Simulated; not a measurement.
# How the lattice of AgBr takes up heat

AgBr, cubic, space group Fm3̄m (No. 225), a = 5.584 Å. The phonons behind the curve were computed with LDA from force constants that density-functional perturbation theory gave on 4 × 4 × 4 wavevectors (a plane-wave cutoff of 420 eV and 12 × 12 × 12 k-points), at the computed lattice constants.

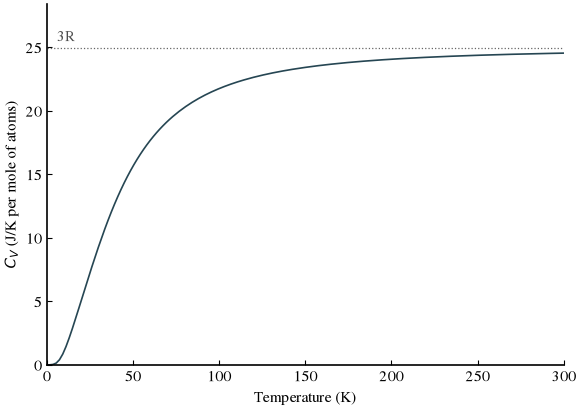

At 300 K the heat capacity is 24.5 J/K per mole of atoms, 98 % of the classical 3R = 24.9. Half of 3R is reached at 39 K and 90 % at 115 K. The highest phonon frequency is 147 cm⁻¹, which corresponds to 211 K: far below that temperature the stiffest modes are hardly excited. The calculation is harmonic and at constant volume, so a measured heat capacity at constant pressure lies somewhat higher at high temperature.

Measured cost: 3 min on 4 threads of Intel Xeon Platinum 8488C (Sapphire Rapids), shared host (DFPT phonons, LDA, AgBr, 2 atoms, k-mesh 12×12×12, cutoff 420 eV, q-mesh 4×4×4).
